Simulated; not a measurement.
**Run report: AlBSiH5, single-point calculation**

System: AlBSiH5, multiplicity 2.
Method: UHF-CCSD(T), frozen core/def2-TZVPP.

The geometry comes from this level: PBE0-D4/def2-TZVP.

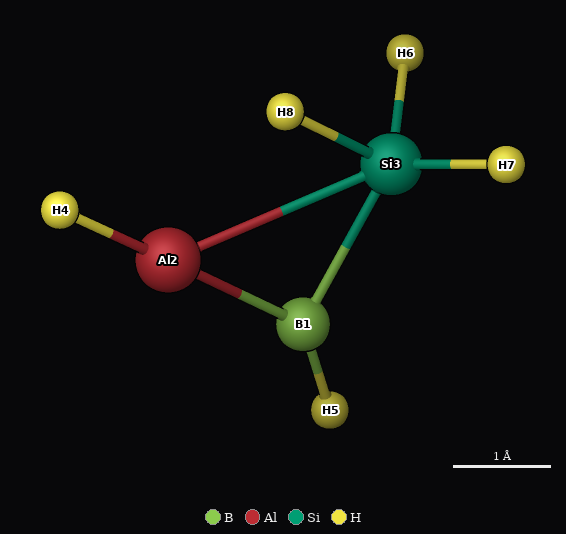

Fig. 1: The structure (ball-and-stick view, seen at a tilt; atoms are numbered from 1 in the order of the input). Sticks mark near contacts. Bond lengths as drawn: Al–B 1.99 Å, Al–H 1.58 Å, Al–Si 2.63 Å, B–H 1.19 Å, B–Si 1.98 Å and H–Si 1.49 to 1.58 Å.

Input file
```yaml
crystal:
  periodic: [false, false, false]
  atoms:
    - {symbol: B, position_ang: [0.356458, 1.110919, -0.588561]}
    - {symbol: Al, position_ang: [-1.405510, 0.225666, -0.835965]}
    - {symbol: Si, position_ang: [0.685641, -0.417677, 0.618839]}
    - {symbol: H, position_ang: [-2.812384, -0.466246, -1.043750]}
    - {symbol: H, position_ang: [1.004464, 2.048670, -0.917205]}
    - {symbol: H, position_ang: [0.726142, -0.261418, 2.103311]}
    - {symbol: H, position_ang: [1.620139, -1.525444, 0.259282]}
    - {symbol: H, position_ang: [-0.709466, -1.134440, 0.433802]}
basis:
  gaussian: {orbitals: def2-TZVPP}
magnetization: {spin_polarized: true, initial_magnetization: 1}
correlation: {method: ccsd_t}
scf: {omitted_lower_state_checks: [cluster_reference]}
```

Run as:
```bash
dft run in.yaml --threads 2 --pin off --events-out ev --progress --plain --max-ram 4352MiB
```

The program's output
```
Functional definition: HF
  name "HF"
  cite "Fock, Z. Phys. 61, 126 (1930) doi:10.1007/BF01340294"
  parent pbe
  exchange = exact_x
  correlation = 0
these checks for a lower state are left out or cut short: cluster_reference
1066 factors; integrals over basis functions are off by at most 1.1e-3 eV
mean field evaluation 1: about -15192.0490 eV, gradient 1.5e1 eV
mean field evaluation 2: about -15192.0519 eV, gradient 1.5e1 eV
mean field evaluation 4: about -15194.1987 eV, gradient 2.1e0 eV
mean field evaluation 8: about -15194.2620 eV, gradient 1.2e-2 eV
mean field -15194.26204013 eV, -558.3788309340 hartree, gradient 2.0e-6 eV, S^2 0.760951; 0 other end points of the search recorded, 0 dependent functions left out
11 core orbitals not correlated: weight in the atoms' cores, before any rotation towards them, 1.000 or more for the frozen orbitals, at most 0.000 for the correlated occupied ones
reference -15194.26204013 eV, -558.3788309340 hartree; 8, 7 occupied and 166, 167 virtual orbitals, 1066 factors
second order -8.30727497 eV of doubles, -0.00000000 eV of singles
cycle   1  -9.22810458 eV  change   -9.2e-1 eV  update   8.2e-2
cycle   2  -9.59230853 eV  change   -3.6e-1 eV  update   2.8e-2
cycle   3  -9.62719536 eV  change   -3.5e-2 eV  update   1.0e-2
cycle   4  -9.62456274 eV  change    2.6e-3 eV  update   4.1e-3
cycle   5  -9.62331329 eV  change    1.2e-3 eV  update   1.6e-3
cycle   6  -9.62315490 eV  change    1.6e-4 eV  update   6.1e-4
cycle   7  -9.62333855 eV  change   -1.8e-4 eV  update   2.4e-4
cycle   8  -9.62342383 eV  change   -8.5e-5 eV  update   9.6e-5
cycle   9  -9.62341242 eV  change    1.1e-5 eV  update   3.8e-5
cycle  10  -9.62340090 eV  change    1.2e-5 eV  update   1.6e-5
```

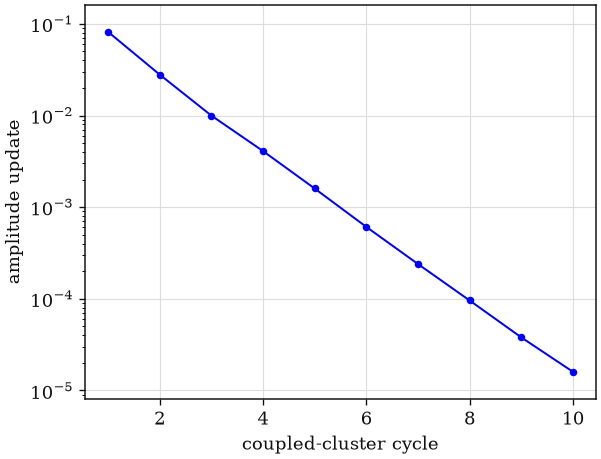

Fig. 2: Convergence of the coupled-cluster equations: amplitude update against the coupled-cluster cycle. The residual falls at every step.

```
perturbative correction -0.39444462 eV, -0.0144955724 hartree
Total energy: -15204.27988564 eV, -558.7469799663 hartree
Checks for a lower state left out: cluster_reference
```

Key numbers

| quantity | value |
| --- | --- |
| outcome | converged |
| total energy | −15204.2799 eV |
| mean-field energy | −15194.2620 eV |
| CCSD correlation | −9.6234 eV |
| (T) correction | −0.3944 eV |
| T1 diagnostic | 0.015 |
| ⟨S²⟩ | 0.761 |
| SCF solution under orbital rotations | stable |
| hardware | 2 threads of Arm Neoverse V2, 23 GiB of memory available, shared host |
| wall time | 6.9 min (CPU time 14 min) |
| peak memory | 1.6 GiB |
